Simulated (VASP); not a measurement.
# LiSbSeS with PBE: from relaxation to properties, part 2 of 5

Wanted: the relaxed cell of LiSbSeS and its properties. The cell is invented: it takes the structure of a Materials Project entry for AgSbSeS (space group 123 there), with some of its atoms replaced by other elements, volume scaled by an estimate. It may not be a known or stable phase.

VASP 6.6.1; PBE; plane waves and PAW (Sb, Se, S, Li_sv); invented cell.

So far, gap on the k-mesh (eV): step 2 (rough relaxation of the start cell) 0.321.

## 3. Relaxing cell and atoms (PBE)

Properties are meant for the cell that this level of theory prefers, so cell and atoms are relaxed first (ISIF = 3) until forces and stress are small; EDIFFG sets the threshold.

INCAR

```
SYSTEM = LiSbSeS
PREC = Accurate
ENCUT = 650
EDIFF = 1E-06
NELM = 100
ISMEAR = 0
SIGMA = 0.05
LREAL = .FALSE.
ALGO = Normal
GGA = PE
NBANDS = 16
LORBIT = 11
LWAVE = .FALSE.
LCHARG = .FALSE.
KPAR = 2
IBRION = 2
NSW = 60
ISIF = 3
EDIFFG = -0.01
```

POSCAR

```
LiSbSeS
1.0
    3.9548600834      0.0000000000      0.0000000000
    0.0000000000      3.9548600834      0.0000000000
    0.0000000000      0.0000000000      5.5021742452
Sb Se S Li
1 1 1 1
Direct
    0.5000000000      0.5000000000      0.5000000000
    0.5000000000      0.5000000000      0.0000000000
    0.0000000000      0.0000000000      0.5000000000
    0.0000000000      0.0000000000      0.0000000000
```

KPOINTS

```
Automatic mesh
0
Gamma
6 6 4
0 0 0
```

PAW data sets: Sb, Se, S and Li_sv (PBE family, release 64).

Run with:

```sh
$ mpirun -np 2 vasp_std
```

The log of the run:

```text
[... set-up lines as in an earlier step ...]
 entering main loop
       N       E                     dE             d eps       ncg     rms          rms(c)
DAV:   1     0.106004450715E+03    0.10600E+03   -0.83889E+03   960   0.128E+03
DAV:   2    -0.853380834688E+01   -0.11454E+03   -0.11089E+03  1320   0.205E+02
DAV:   3    -0.165708320152E+02   -0.80370E+01   -0.79995E+01  1312   0.575E+01
DAV:   4    -0.169886505263E+02   -0.41782E+00   -0.41751E+00  1600   0.112E+01
DAV:   5    -0.169921161489E+02   -0.34656E-02   -0.34655E-02  1296   0.112E+00    0.662E+00
DAV:   6    -0.160760799293E+02    0.91604E+00   -0.14516E+00  1184   0.607E+00    0.451E+00
DAV:   7    -0.160029846542E+02    0.73095E-01   -0.60202E-01  1256   0.368E+00    0.225E+00
DAV:   8    -0.160016180085E+02    0.13666E-02   -0.11507E-01  1080   0.177E+00    0.684E-01
DAV:   9    -0.159973651037E+02    0.42529E-02   -0.20983E-02  1248   0.786E-01    0.169E-01
DAV:  10    -0.159977123180E+02   -0.34721E-03   -0.24159E-03  1200   0.273E-01    0.112E-01
DAV:  11    -0.159976825000E+02    0.29818E-04   -0.46288E-04  1184   0.107E-01    0.394E-02
DAV:  12    -0.159977062971E+02   -0.23797E-04   -0.91748E-05  1192   0.570E-02    0.178E-02
DAV:  13    -0.159977053855E+02    0.91154E-06   -0.78021E-06  1328   0.154E-02
   1 F= -.15997705E+02 E0= -.15997269E+02  d E =-.159977E+02
 curvature:   0.00 expect dE= 0.000E+00 dE for cont linesearch  0.000E+00
 trial: gam= 0.00000 g(F)=  0.000E+00 g(S)=  0.512E-02 ort = 0.000E+00 (trialstep = 0.100E+01)
 search vector abs. value=  0.512E-02
 bond charge predicted
       N       E                     dE             d eps       ncg     rms          rms(c)
DAV:   1    -0.160046340846E+02   -0.69278E-02   -0.27158E-01  1048   0.329E+00    0.433E-01
DAV:   2    -0.160021301611E+02    0.25039E-02   -0.11782E-02  1136   0.705E-01    0.184E-01
DAV:   3    -0.160010915901E+02    0.10386E-02   -0.13074E-03  1312   0.215E-01    0.783E-02
DAV:   4    -0.160009141433E+02    0.17745E-03   -0.52063E-04  1208   0.124E-01    0.199E-02
DAV:   5    -0.160009185959E+02   -0.44527E-05   -0.36600E-05  1192   0.352E-02    0.126E-02
DAV:   6    -0.160009196298E+02   -0.10339E-05   -0.28222E-06  1120   0.105E-02    0.297E-03
DAV:   7    -0.160009197266E+02   -0.96756E-07   -0.25924E-07   528   0.350E-03
   2 F= -.16000920E+02 E0= -.16000572E+02  d E =-.321434E-02
[...]
3 F= -.16001131E+02 E0= -.16000813E+02  d E =-.342550E-02
 curvature:  -0.67 expect dE=-0.357E-04 dE for cont linesearch -0.323E-08
 trial: gam= 0.00948 g(F)=  0.102E-65 g(S)=  0.535E-04 ort = 0.498E-05 (trialstep = 0.107E+01)
 search vector abs. value=  0.541E-04
 bond charge predicted
       N       E                     dE             d eps       ncg     rms          rms(c)
DAV:   1    -0.160012712908E+02   -0.14082E-03   -0.24620E-03  1032   0.276E-01    0.708E-02
DAV:   2    -0.160011753693E+02    0.95921E-04   -0.23143E-04  1336   0.898E-02    0.316E-02
DAV:   3    -0.160011569012E+02    0.18468E-04   -0.50021E-05  1176   0.368E-02    0.115E-02
DAV:   4    -0.160011553331E+02    0.15681E-05   -0.36378E-06  1200   0.115E-02    0.681E-03
DAV:   5    -0.160011556552E+02   -0.32207E-06   -0.59993E-07   504   0.501E-03
   4 F= -.16001156E+02 E0= -.16000834E+02  d E =-.247675E-04
 trial-energy change:   -0.000025  1 .order   -0.000024   -0.000057    0.000009
 step:   0.9179(harm=  0.9179)  dis= 0.00000  next Energy=   -16.001155 (dE=-0.246E-04)
 reached required accuracy - stopping structural energy minimisation
```

Elapsed: 77 s, on 2 MPI ranks of AMD EPYC 7R43, shared host; peak memory 0.54 GiB.

From OUTCAR (step 3):

```text
  LATTYP: Found a simple tetragonal cell.
 ALAT       =     3.9548600834
 C/A-ratio  =     1.3912437176

The static configuration has the point symmetry D_4h.

 Found     30 irreducible k-points:

   k-points           NKPTS =     30   k-points in BZ     NKDIM =     30   number of bands    NBANDS=     16

   dimension x,y,z NGX =    36 NGY =   36 NGZ =   48
   dimension x,y,z NGXF=    72 NGYF=   72 NGZF=   96

   ENCUT  =  650.0 eV  47.77 Ry    6.91 a.u.   8.22  8.22 11.44*2*pi/ulx,y,z

   NELECT =      20.0000    total number of electrons

 E-fermi :   4.7387

 k-point     1 :       0.0000    0.0000    0.0000
  band No.  band energies     occupation
    ...
      6       0.7388      2.00000
      7       0.7388      2.00000
      8       3.3005      2.00000
      9       4.2634      2.00000
     10       4.2634      2.00000
     11       8.0795      0.00000
     12       8.9314      0.00000
     13       9.1945      0.00000
     14       9.1945      0.00000
     15      10.8939      0.00000
    ...

 k-point     2 :       0.1667    0.0000    0.0000
  band No.  band energies     occupation
    ...
      6       0.9863      2.00000
      7       1.3947      2.00000
      8       3.0418      2.00000
      9       3.6632      2.00000
     10       4.2959      2.00000
     11       7.9050      0.00000
     12       7.9800      0.00000
     13       9.0602      0.00000
     14       9.6888      0.00000
     15      10.4492      0.00000
    ...

  Total        0.0057910      0.0057910      0.0069365      0.0000000     -0.0000000     -0.0000000
  in kB        0.1080871      0.1080871      0.1294689      0.0000000     -0.0000000     -0.0000000
  external PRESSURE =       0.1152144 kB  Pullay stress =       0.0000000 kB

  energy-cutoff  :      650.00
  volume of cell :       85.84
      direct lattice vectors                 reciprocal lattice vectors
     3.934726291  0.000000000  0.000000000     0.254147284  0.000000000 -0.000000000
     0.000000000  3.934726291  0.000000000     0.000000000  0.254147284 -0.000000000
     0.000000000  0.000000000  5.544461883    -0.000000000 -0.000000000  0.180360154

 POSITION                                       TOTAL-FORCE (eV/Angst)
 -----------------------------------------------------------------------------------
      1.96736      1.96736      2.77223        -0.000000     -0.000000      0.000000
      1.96736      1.96736      0.00000        -0.000000     -0.000000      0.000000
      0.00000      0.00000      2.77223        -0.000000     -0.000000      0.000000
      3.93473      3.93473      0.00000         0.000000      0.000000      0.000000
 -----------------------------------------------------------------------------------
    total drift:                                0.000000      0.000000      0.000000

  FREE ENERGIE OF THE ION-ELECTRON SYSTEM (eV)
  ---------------------------------------------------
  free  energy   TOTEN  =       -16.0011556552 eV

  energy  without entropy=      -16.0005120702  energy(sigma->0) =      -16.00083386

 total charge
# of ion       s       p       d       tot
------------------------------------------
    1        1.296   0.878   0.069   2.243
    2        1.457   2.380   0.017   3.854
    3        1.364   2.309   0.000   3.672
    4        2.008   0.038   0.000   2.046
--------------------------------------------------
tot          6.124   5.604   0.086  11.815

[... 2 parts as in an earlier step ...]

[... 7 further parts left out ...]
```

CONTCAR:

```
LiSbSeS
   1.00000000000000
     3.9347262906567511    0.0000000000000000    0.0000000000000000
     0.0000000000000000    3.9347262906567511    0.0000000000000000
     0.0000000000000000    0.0000000000000000    5.5444618832154493
  Sb              Se              S               Li
     1     1     1     1
Direct
     0.5000000000000000    0.5000000000000000    0.5000000000000000
     0.5000000000000000    0.5000000000000000    0.0000000000000000
     0.0000000000000000    0.0000000000000000    0.5000000000000000
     1.0000000000000000    1.0000000000000000    0.0000000000000000
```

This mesh shows a gap, but another run on the same cell finds none, so it misses the points where the bands meet.

The steps of the relaxation:

| step | energy less that of the first step (eV) | largest force (eV/Å) | pressure (GPa) | volume (Å³) |
| --- | --- | --- | --- | --- |
| 1 | 0.0000 | 0.0000 | -0.04 | 86.06 |
| 2 | -0.0032 | 0.0000 | -0.07 | 85.99 |
| 3 | -0.0034 | 0.0000 | -0.07 | 85.97 |
| 4 | -0.0035 | 0.0000 | 0.01 | 85.84 |

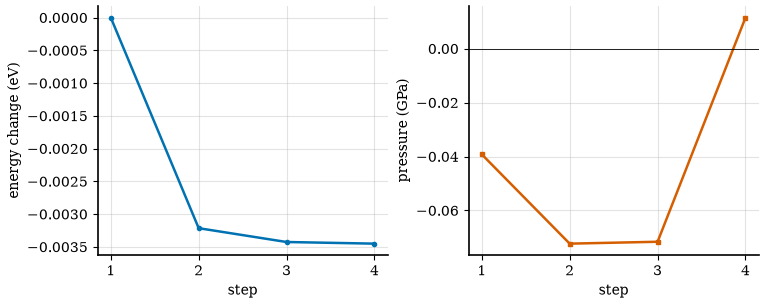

Energy and pressure along the relaxation.

| conventional cell, symmetrised | before | after | change |
| --- | --- | --- | --- |
| a (Å) | 3.955 | 3.935 | -0.5 % |
| b (Å) | 3.955 | 3.935 | -0.5 % |
| c (Å) | 5.502 | 5.544 | +0.8 % |
| volume (Å³/atom) | 21.51 | 21.46 | -0.3 % |

Final coordinates:

```cif
data_structure
_symmetry_space_group_name_H-M 'P 1'
_symmetry_Int_Tables_number 1
_cell_length_a 3.9347
_cell_length_b 3.9347
_cell_length_c 5.5445
_cell_angle_alpha 90.000
_cell_angle_beta 90.000
_cell_angle_gamma 90.000
_cell_volume 85.84
loop_
_atom_site_label
_atom_site_type_symbol
_atom_site_fract_x
_atom_site_fract_y
_atom_site_fract_z
_atom_site_occupancy
Sb1 Sb 0.50000 0.50000 0.50000 1
Se2 Se 0.50000 0.50000 0.00000 1
S3 S 0.00000 0.00000 0.50000 1
Li4 Li 0.00000 0.00000 0.00000 1
```

Numbers from this step:

```
irreducible k-points            : 30
free energy (TOTEN)             : -16.00 eV
energy at zero smearing         : -16.00 eV
Fermi energy                    : 4.739 eV
pressure                        : 0.01152 GPa
SCF cycles over all ionic steps : 30
```

It ends with forces that vanish by symmetry and a pressure of 0.01 GPa.

## 4. Density, ELF and potential (PBE)

A single point on the relaxed cell gives a clean self-consistent state, with density, ELF and potential written out.

INCAR: that of step 3 with these lines changed.

```diff
@@ -13,7 +13,5 @@
 LWAVE = .FALSE.
-LCHARG = .FALSE.
-KPAR = 2
-IBRION = 2
-NSW = 60
-ISIF = 3
-EDIFFG = -0.01
+LCHARG = .TRUE.
+ISIF = 2
+LELF = .TRUE.
+LVHAR = .TRUE.
```

POSCAR

```
LiSbSeS
1.0
    3.9347262907      0.0000000000      0.0000000000
    0.0000000000      3.9347262907      0.0000000000
    0.0000000000      0.0000000000      5.5444618832
Sb Se S Li
1 1 1 1
Direct
    0.5000000000      0.5000000000      0.5000000000
    0.5000000000      0.5000000000      0.0000000000
    0.0000000000      0.0000000000      0.5000000000
    0.0000000000      0.0000000000      0.0000000000
```

KPOINTS is that of step 3.

Run with:

```sh
$ mpirun -np 2 vasp_std
```

The log of the run:

```text
[banner, memory and clock lines left out]
running    2 mpi-ranks, on    1 nodes
 distrk:  each k-point on    2 cores,    1 groups
 distr:  one band on    1 cores,    2 groups

 POSCAR found type information on POSCAR SbSeS Li
 POSCAR found :  4 types and       4 ions
 LDA part: xc-table for (Slater+PW92), standard interpolation
 POSCAR, INCAR and KPOINTS ok, starting setup
 FFT: planning ... GRIDC
 FFT: planning ... GRID_SOFT
 FFT: planning ... GRID
 WAVECAR not read
 entering main loop
       N       E                     dE             d eps       ncg     rms          rms(c)
DAV:   1     0.107399338343E+03    0.10740E+03   -0.84373E+03   960   0.128E+03
DAV:   2    -0.892777960681E+01   -0.11633E+03   -0.11266E+03  1360   0.204E+02
DAV:   3    -0.166711646460E+02   -0.77434E+01   -0.77063E+01  1336   0.562E+01
DAV:   4    -0.170123508874E+02   -0.34119E+00   -0.34102E+00  1552   0.107E+01
DAV:   5    -0.170150145177E+02   -0.26636E-02   -0.26636E-02  1296   0.102E+00    0.671E+00
DAV:   6    -0.160852884065E+02    0.92973E+00   -0.14530E+00  1192   0.609E+00    0.455E+00
DAV:   7    -0.160063390340E+02    0.78949E-01   -0.64310E-01  1248   0.378E+00    0.222E+00
DAV:   8    -0.160044047567E+02    0.19343E-02   -0.11619E-01  1120   0.179E+00    0.669E-01
DAV:   9    -0.160008050386E+02    0.35997E-02   -0.20192E-02  1256   0.762E-01    0.173E-01
DAV:  10    -0.160011163374E+02   -0.31130E-03   -0.19968E-03  1192   0.256E-01    0.107E-01
DAV:  11    -0.160011053686E+02    0.10969E-04   -0.51085E-04  1200   0.110E-01    0.346E-02
DAV:  12    -0.160011193030E+02   -0.13934E-04   -0.82097E-05  1200   0.541E-02    0.210E-02
DAV:  13    -0.160011168005E+02    0.25025E-05   -0.15459E-05  1240   0.195E-02    0.499E-03
DAV:  14    -0.160011170231E+02   -0.22259E-06   -0.12359E-06   672   0.692E-03
   1 F= -.16001117E+02 E0= -.16000795E+02  d E =-.644569E-03
```

The job ended after 45 s (2 MPI ranks; peak memory 0.36 GiB).

Parts of OUTCAR (step 4):

```text
  LATTYP: Found a simple tetragonal cell.
 ALAT       =     3.9347262907
 C/A-ratio  =     1.4091099288

The static configuration has the point symmetry D_4h.

 Found     30 irreducible k-points:

   ENCUT  =  650.0 eV  47.77 Ry    6.91 a.u.   8.18  8.18 11.53*2*pi/ulx,y,z

   NELECT =      20.0000    total number of electrons

 E-fermi :   4.7387

 k-point     1 :       0.0000    0.0000    0.0000
  band No.  band energies     occupation
    ...
      6       0.7387      2.00000
      7       0.7387      2.00000
      8       3.3003      2.00000
      9       4.2635      2.00000
     10       4.2635      2.00000
     11       8.0793      0.00000
     12       8.9313      0.00000
     13       9.1944      0.00000
     14       9.1944      0.00000
     15      10.8938      0.00000
    ...

 k-point     2 :       0.1667    0.0000    0.0000
  band No.  band energies     occupation
    ...
      6       0.9862      2.00000
      7       1.3946      2.00000
      8       3.0417      2.00000
      9       3.6633      2.00000
     10       4.2959      2.00000
     11       7.9049      0.00000
     12       7.9799      0.00000
     13       9.0601      0.00000
     14       9.6888      0.00000
     15      10.4492      0.00000
    ...

  Total        0.0083649      0.0083649      0.0111561      0.0000000     -0.0000000      0.0000000
  in kB        0.1561279      0.1561279      0.2082249      0.0000000     -0.0000000      0.0000000
  external PRESSURE =       0.1734936 kB  Pullay stress =       0.0000000 kB

  energy-cutoff  :      650.00
  volume of cell :       85.84
      direct lattice vectors                 reciprocal lattice vectors
     3.934726291  0.000000000  0.000000000     0.254147284  0.000000000  0.000000000
     0.000000000  3.934726291  0.000000000     0.000000000  0.254147284  0.000000000
     0.000000000  0.000000000  5.544461883     0.000000000  0.000000000  0.180360154

 POSITION                                       TOTAL-FORCE (eV/Angst)
 -----------------------------------------------------------------------------------
      1.96736      1.96736      2.77223         0.000000      0.000000      0.000000
      1.96736      1.96736      0.00000         0.000000      0.000000      0.000000
      0.00000      0.00000      2.77223         0.000000      0.000000      0.000000
      0.00000      0.00000      0.00000         0.000000      0.000000      0.000000
 -----------------------------------------------------------------------------------
    total drift:                               -0.000000      0.000000     -0.000000

  FREE ENERGIE OF THE ION-ELECTRON SYSTEM (eV)
  ---------------------------------------------------
  free  energy   TOTEN  =       -16.0011170231 eV

  energy  without entropy=      -16.0004724545  energy(sigma->0) =      -16.00079474

[... 5 parts as in an earlier step ...]

[... 6 further parts left out ...]
```

This step gave:

* SCF cycles: 14
* pressure: 0.01735 GPa

Valence electrons inside each PAW sphere by angular momentum. Sphere charges, by row:

| atom | s (e) | p (e) | d (e) | tot (e) |
| --- | --- | --- | --- | --- |
| Sb1 | 1.296 | 0.878 | 0.069 | 2.243 |
| Se2 | 1.457 | 2.38 | 0.017 | 3.854 |
| S3 | 1.364 | 2.309 | 0 | 3.672 |
| Li4 | 2.008 | 0.038 | 0 | 2.046 |

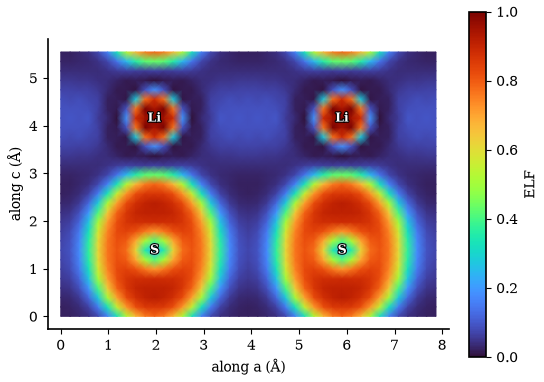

ELF in the ac plane at fractional y = 0.000, with atoms of S and Li within 0.2 Å of it. It is the smooth field of the valence electrons, not physical close to the nuclei. The map starts off the cell's origin, so that atoms lie inside it.

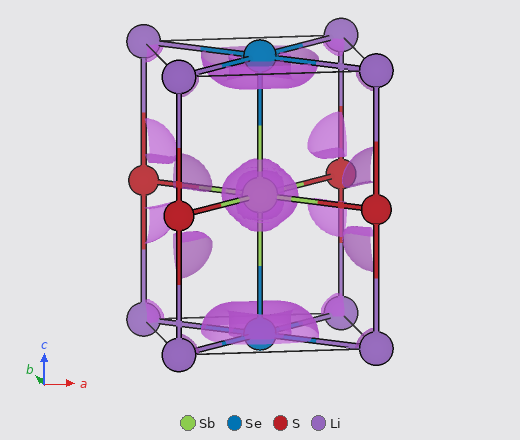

Surface of ELF = 0.85.

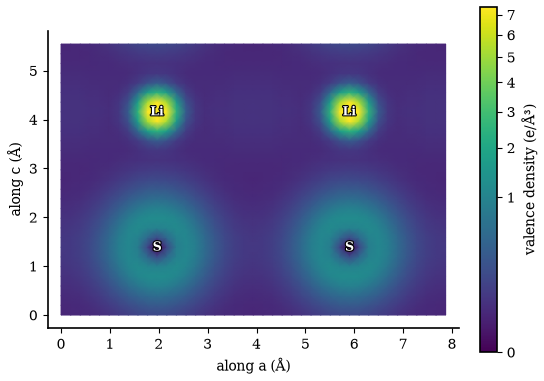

Valence density in the ac plane at fractional y = 0.000, with atoms of S and Li within 0.2 Å of it. It is the smooth field of the valence electrons, not physical close to the nuclei. The map starts off the cell's origin, so that atoms lie inside it. The colour scale is stretched toward low values.

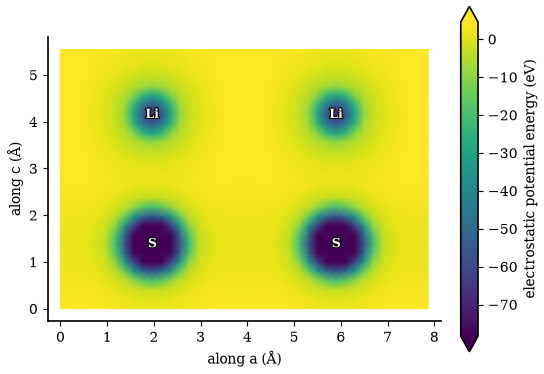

Electrostatic potential energy in the ac plane at fractional y = 0.000, with atoms of S and Li within 0.2 Å of it. With pseudopotentials it is smooth inside the atoms' cores, unlike the true potential. The map starts off the cell's origin, so that atoms lie inside it.

In this run the pressure is 0.02 GPa, small enough to go on.

[end of part 2 of 5]

[Lines on the potential files, build, host, timing and source positions are cut from VASP's logs without a mark.]

[Logs are printed without paths, hosts, clocks, repeated set-up lines and the standing remarks that a program may print on its own settings, such as how far it seeks lower states.]

[Hosts, paths, dates, database ids (printed as entryN), source tags and the programs' standing remarks are cut or masked in the printed files.]

[A measured line is paired with the nearest computed mode of its activity, which favours agreement.]

[In band tables of VASP the shares of atoms and orbitals are scaled to a sum of 1 inside the atoms' spheres.]
